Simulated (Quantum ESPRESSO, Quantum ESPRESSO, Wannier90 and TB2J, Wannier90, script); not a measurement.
**KTiS2: a test of exchange couplings that could not be completed**

Aim: exchange couplings of KTiS2 from a Wannier model, and a test of them on the energies of other orders.

Main program and level: Quantum ESPRESSO, Wannier90 and TB2J; PBE, plane waves, collinear spins.

## Step 1: The structure

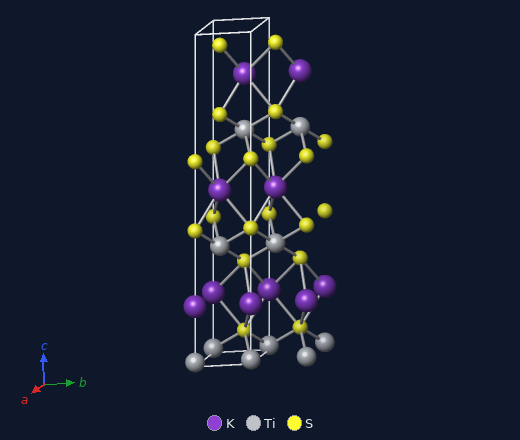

Start, viewed slightly off an axis; potassium purple, titanium light grey, sulfur yellow. 1×2×1 cells are drawn. This picture shows the conventional cell, with its axes. Bonds to atoms that aren't drawn are left out. Some periodic images of atoms are drawn too.

The cell is taken from the Materials Project. The cell comes from a database of computed structures and need not be a phase that has been made.

## Step 2: Collinear state

Isotropic couplings come from the two spin channels of a collinear state, so this run has no spin–orbit coupling. It also sets the energy scale for the windows.

Starting order: parallel moments.

Contents of scf.in:

```
&control
  calculation = 'scf', prefix = 'w', outdir = './tmp', pseudo_dir = './pseudo'
/
&system
  ibrav = 0, nat = 4, ntyp = 3
  ecutwfc = 71
  occupations = 'smearing', smearing = 'fd', degauss = 0.003675
  nbnd = 25
  nspin = 2
  starting_magnetization(2) = 0.125
/
&electrons
  conv_thr = 1e-09, mixing_beta = 0.4, mixing_mode = 'plain', electron_maxstep = 100
/
CELL_PARAMETERS angstrom
 1.82503222 1.05368284 7.37177871
 -1.82503222 1.05368284 7.37177871
 0.00000000 -2.10736569 7.37177871
ATOMIC_SPECIES
 K 1.0 K.upf
 Ti 1.0 Ti.upf
 S 1.0 S.upf
ATOMIC_POSITIONS crystal
 K 0.81833100 0.81833100 0.81833100
 Ti 0.98680100 0.98680100 0.98680100
 S 0.38218800 0.38218800 0.38218800
 S 0.59067900 0.59067900 0.59067900
K_POINTS automatic
 7 7 7 0 0 0
```

Started as:

```bash
OMP_NUM_THREADS=1 mpirun -n 4 pw.x -nk 4 -in scf.in > scf.out
```

The program printed:

```text
[excerpt: banner, timings and solver notes left out]
Program PWSCF v.7.5 starts
     bravais-lattice index     =            0
     lattice parameter (alat)  =      14.4887  a.u.
     unit-cell volume          =     573.9851 (a.u.)^3
     number of atoms/cell      =            4
     number of atomic types    =            3
     number of electrons       =        33.00
     number of Kohn-Sham states=           25
     kinetic-energy cutoff     =      71.0000  Ry
     charge density cutoff     =     284.0000  Ry
     scf convergence threshold =      1.0E-09
     mixing beta               =       0.4000
     number of iterations used =            8  plain     mixing
     Exchange-correlation= PBE
                           (   1   4   3   4   0   0   0)
     celldm(1)=  14.488681  celldm(2)=   0.000000  celldm(3)=   0.000000
     celldm(4)=   0.000000  celldm(5)=   0.000000  celldm(6)=   0.000000
     crystal axes: (cart. coord. in units of alat)
               a(1) = (   0.238035   0.137429   0.961485 )
               a(2) = (  -0.238035   0.137429   0.961485 )
               a(3) = (   0.000000  -0.274859   0.961485 )
     reciprocal axes: (cart. coord. in units 2 pi/alat)
               b(1) = (  2.100533  1.212743  0.346686 )
               b(2) = ( -2.100533  1.212743  0.346686 )
               b(3) = (  0.000000 -2.425486  0.346686 )
     PseudoPot. # 1 for K  read from file:
     ./pseudo/K.upf
     Pseudo is Norm-conserving + core correction, Zval =  9.0
     Generated using ONCVPSP code by D. R. Hamann
     PseudoPot. # 2 for Ti read from file:
     ./pseudo/Ti.upf
     Pseudo is Norm-conserving + core correction, Zval = 12.0
     Generated using ONCVPSP code by D. R. Hamann
     PseudoPot. # 3 for S  read from file:
     ./pseudo/S.upf
     Pseudo is Norm-conserving + core correction, Zval =  6.0
     Generated using ONCVPSP code by D. R. Hamann
     atomic species   valence    mass     pseudopotential
     K                 9.00     1.00000     K ( 1.00)
     Ti               12.00     1.00000     Ti( 1.00)
     S                 6.00     1.00000     S ( 1.00)
     Starting magnetic structure
     atomic species   magnetization
     K               0.000
     Ti              0.125
     S               0.000
[... cut ...]
          k =-0.3001 1.5592 0.1486 (  5807 PWs)   bands (ev):
   -48.9406 -25.3028 -25.2694 -24.9982 -22.7215  -6.6010  -6.2552  -6.2365
    -4.4880  -4.1669   3.4849   3.8075   4.7861   5.0101   5.4527   5.7822
     9.0822   9.6737  10.0301  10.7631  11.0924  11.9686  13.5245  13.7440
    14.3620
          k = 1.5004 0.8662-0.1981 (  5790 PWs)   bands (ev):
   -48.9419 -25.2910 -25.2600 -25.0016 -22.7394  -6.4970  -6.3483  -6.1674
    -4.6878  -4.2452   3.6963   3.9302   4.8512   5.1886   6.0172   6.0989
     8.7879   9.7867  10.0093  10.4947  11.0331  11.9389  13.2966  13.6295
    14.3428
          k =-0.0000-0.0000 0.4457 (  5771 PWs)   bands (ev):
   -48.9448 -25.2508 -25.2508 -25.0095 -22.7805  -6.6272  -6.0913  -6.0913
    -5.0617  -4.4489   3.5648   5.0486   5.0486   5.4536   7.0270   7.0270
     9.0839   9.0839   9.7004  10.9863  11.0391  11.0391  12.8318  13.9288
    14.3427
          k =-0.0000 2.0790 0.1486 (  5781 PWs)   bands (ev):
   -48.9439 -25.2632 -25.2536 -25.0071 -22.7679  -6.5435  -6.2249  -6.1149
    -4.9376  -4.3982   3.7259   4.3863   5.0996   5.9635   6.0744   6.6470
     9.0811   9.4361   9.9051  10.3803  10.9745  11.4737  13.3967  14.1300
    14.3931
     the Fermi energy is     8.5129 ev
!    total energy              =    -223.36420252 Ry
     estimated scf accuracy    <          1.5E-10 Ry
     smearing contrib. (-TS)   =      -0.00098732 Ry
     internal energy E=F+TS    =    -223.36321520 Ry
     The total energy is F=E-TS. E is the sum of the following terms:
     one-electron contribution =     -90.57201926 Ry
     hartree contribution      =      56.54305304 Ry
     xc contribution           =     -43.10724609 Ry
     ewald contribution        =    -146.22700289 Ry
     total magnetization       =     0.96 Bohr mag/cell
     absolute magnetization    =     1.09 Bohr mag/cell
     convergence has been achieved in  13 iterations
     XML data file, charge density, pseudopotentials, collected wavefunctions
     Called by init_run:
     Called by electrons:
     Called by c_bands:
     Called by *egterg:
     Called by h_psi:
                                        0.00s GPU  (    1391 calls)
     General routines
     Parallel routines
=------------------------------------------------------------------------------=
   JOB DONE.
=------------------------------------------------------------------------------=
=------------------------------------------------------------------------------=
   JOB DONE.
=------------------------------------------------------------------------------=
```

Wall time 2.8 min (4 MPI ranks of Intel Xeon Platinum 8488C (Sapphire Rapids), shared host); 11 min of CPU time.

Numbers from this step:

* Fermi energy: 8.513 eV
* magnetization: 0.96 μB
* absolute magnetization: 1.09 μB

Spin moment in the sphere by atom:

| atom | spin moment in the sphere (μB) |
| --- | --- |
| K1 | 0.006 |
| Ti2 | 0.729 |
| S3 | -0.017 |
| S4 | -0.020 |

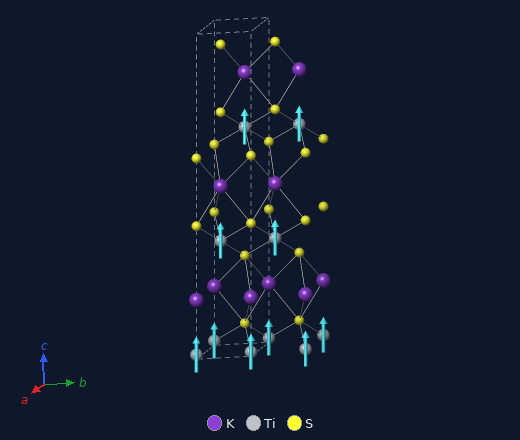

Spin moment in the sphere as arrows, the longest 0.729 μB. Up and down stand for the sign. Arrows give size and sign along the axis of quantisation, drawn up and down the page. Bonds to atoms that aren't drawn are left out. 1×2×1 conventional cells are drawn. Some periodic images of atoms are drawn too.

The run ends ferromagnetic, in the typed pattern.

## Step 3: Non-self-consistent run

This interface needs every point of a uniform mesh, without symmetry, and many empty states for the outer window.

Contents of nscf.in:

```
&control
  calculation = 'nscf', prefix = 'w', outdir = './tmp', pseudo_dir = './pseudo', verbosity = 'low'
/
&system
  ibrav = 0, nat = 4, ntyp = 3
  ecutwfc = 71
  occupations = 'smearing', smearing = 'fd', degauss = 0.003675
  nbnd = 31
  nspin = 2
  starting_magnetization(2) = 0.125
  nosym = .true., noinv = .true.
/
&electrons
  conv_thr = 1e-09, mixing_beta = 0.4, mixing_mode = 'plain', electron_maxstep = 100, diago_full_acc = .true.
/
CELL_PARAMETERS angstrom
 1.82503222 1.05368284 7.37177871
 -1.82503222 1.05368284 7.37177871
 0.00000000 -2.10736569 7.37177871
ATOMIC_SPECIES
 K 1.0 K.upf
 Ti 1.0 Ti.upf
 S 1.0 S.upf
ATOMIC_POSITIONS crystal
 K 0.81833100 0.81833100 0.81833100
 Ti 0.98680100 0.98680100 0.98680100
 S 0.38218800 0.38218800 0.38218800
 S 0.59067900 0.59067900 0.59067900
K_POINTS crystal
125
 0.0000000000 0.0000000000 0.0000000000 0.00800000
 0.0000000000 0.0000000000 0.2000000000 0.00800000
 0.0000000000 0.0000000000 0.4000000000 0.00800000
 ... (the rest of the uniform mesh)
```

Started as:

```bash
OMP_NUM_THREADS=1 mpirun -n 4 pw.x -nk 4 -in nscf.in > nscf.out
```

The program printed:

```text
[excerpt: banner, timings and solver notes left out]
[banner, memory and clock lines left out]
     bravais-lattice index     =            0
     lattice parameter (alat)  =      14.4887  a.u.
     unit-cell volume          =     573.9851 (a.u.)^3
     number of atoms/cell      =            4
     number of atomic types    =            3
     number of electrons       =        33.00
     number of Kohn-Sham states=           31
     kinetic-energy cutoff     =      71.0000  Ry
     charge density cutoff     =     284.0000  Ry
[...]
./tmp/w.save/charge-density
     Starting wfcs are   23 randomized atomic wfcs +    8 random wfcs
     Band Structure Calculation
     c_bands:  1 eigenvalues not converged
     c_bands:  1 eigenvalues not converged
     End of band structure calculation
     Number of k-points >= 100: set verbosity='high' to print the bands.
     the Fermi energy is     8.4868 ev
     (compare with:     8.5129 eV, computed in scf)
     XML data file, pseudopotentials, collected wavefunctions
                                        0.00s GPU  (    4392 calls)
                                        0.00s GPU  (    4392 calls)
```

Elapsed: 8.2 min, on 4 MPI ranks.

## Step 4: The interface to Wannier90, spin up

Overlaps and projections are written for Wannier90; the same call with spin_component = 'down' serves the other channel.

Contents of pw2wan.in:

```
&inputpp
  outdir = './tmp', prefix = 'w', seedname = 'w_up'
  write_mmn = .true., write_amn = .true., spin_component = 'up'
/
```

Started as:

```bash
OMP_NUM_THREADS=1 mpirun -n 4 pw2wannier90.x -in pw2wan.in > pw2wannier90_up.out
```

The program printed:

```text
[excerpt: banner, timings and solver notes left out]
[banner, memory and clock lines left out]
     Reading nscf_save data
     ./tmp/w.save/
     IMPORTANT: XC functional enforced from input :
     Exchange-correlation= PBE
                           (   1   4   3   4   0   0   0)
     Any further DFT definition will be discarded
     Please, verify this is what you really want
     Reading collected, re-writing distributed wavefunctions
      Spin CASE ( up )
  Wannier mode is: standalone
  -----------------
  *** Reading nnkp
  -----------------
[...]
[... cut ...]
   -0.000000   -0.000000    1.703789  1  2  1    1.000000
   -0.000000   -0.000000    1.703789  1  3  1    1.000000
  Reading data about k-point neighbours
  All neighbours are found
  Opening pp-files
  *** Compute  A projections
  Number of local k points =      250
  AMN calculated
  ---------------
  *** Compute  M
  ---------------
  Number of local k points =      250
  MMN calculated
  *** Orbital terms are not computed
  *** SHC terms are not computed
  ----------------
  *** Write bands
  ----------------
  *** Plot info is not printed
  *** Parity info is not printed
  ------------
  *** Stop pp
  ------------
     Internal routines:
     Internal routines:
```

The job ended after 28 s (4 MPI ranks).

## Step 5: Wannier90, spin up

Wannier90 first disentangles the subspace, then fixes the gauge.

Contents of w_up.win:

```
num_wann = 14
num_bands = 23
exclude_bands = 1-8
dis_win_max = 16.5
dis_froz_max = 11.51
dis_num_iter = 200
dis_conv_tol = 1e-7
dis_mix_ratio = 0.8
num_iter = 100
conv_tol = 1e-6
conv_window = 4
num_print_cycles = 50
guiding_centres = true
write_hr = true
write_xyz = true
begin projections
f=0.986801,0.986801,0.986801:s;d
f=0.382188,0.382188,0.382188:s;p
f=0.590679,0.590679,0.590679:s;p
end projections
begin unit_cell_cart
ang
 1.82503222 1.05368284 7.37177871
 -1.82503222 1.05368284 7.37177871
 0.00000000 -2.10736569 7.37177871
end unit_cell_cart
begin atoms_frac
K 0.81833100 0.81833100 0.81833100
Ti 0.98680100 0.98680100 0.98680100
S 0.38218800 0.38218800 0.38218800
S 0.59067900 0.59067900 0.59067900
end atoms_frac
mp_grid = 5 5 5
begin kpoints
 0.0000000000 0.0000000000 0.0000000000
 0.0000000000 0.0000000000 0.2000000000
 0.0000000000 0.0000000000 0.4000000000
 ... (the rest of the uniform mesh)
end kpoints
```

Started as:

```bash
OMP_NUM_THREADS=1 mpirun -n 4 wannier90.x w_up > wannier90_up.out
```

The program printed:

```text
[excerpt: banners, tables of k-points and intermediate centres left out]
                                    SYSTEM
                                    ------
                              Lattice Vectors (Ang)
                    a_1     1.825032   1.053683   7.371779
                    a_2    -1.825032   1.053683   7.371779
                    a_3     0.000000  -2.107366   7.371779
                   Unit Cell Volume:      85.05581  (Ang^3)
                        Reciprocal-Space Vectors (Ang^-1)
                    b_1     1.721390   0.993845   0.284110
[...]
 All done: wannier90 exiting
```

Read from the output:

| Property | Result |
| --- | --- |
| gauge-invariant spread | 20.19 Å² |
| diagonal spread | 10.08 Å² |
| off-diagonal spread | 11.91 Å² |
| total spread | 42.18 Å² |

Interpolated by postw90 (geninterp) along a path through the zone, the model misses the run's bands near the Fermi energy by 68 meV r.m.s. (840 meV at most).

(Part 1 of 2 ends here.)

[Logs and program files are shortened in this print: banners, set-up blocks, solver, clock and traceback lines can be left out without a mark of their own.]

[Logs are printed without paths, hosts, clocks, repeated set-up lines and the standing remarks that a program may print on its own settings, such as how far it seeks lower states.]

[Hosts, paths, dates, database ids (printed as entryN), source tags and the programs' standing remarks are cut or masked in the printed files.]

[Where a cell is said to come from a database of computed structures, the database is the Materials Project.]

[Lattice constants of own cells that a recipe calls measured were typed without a cited source.]
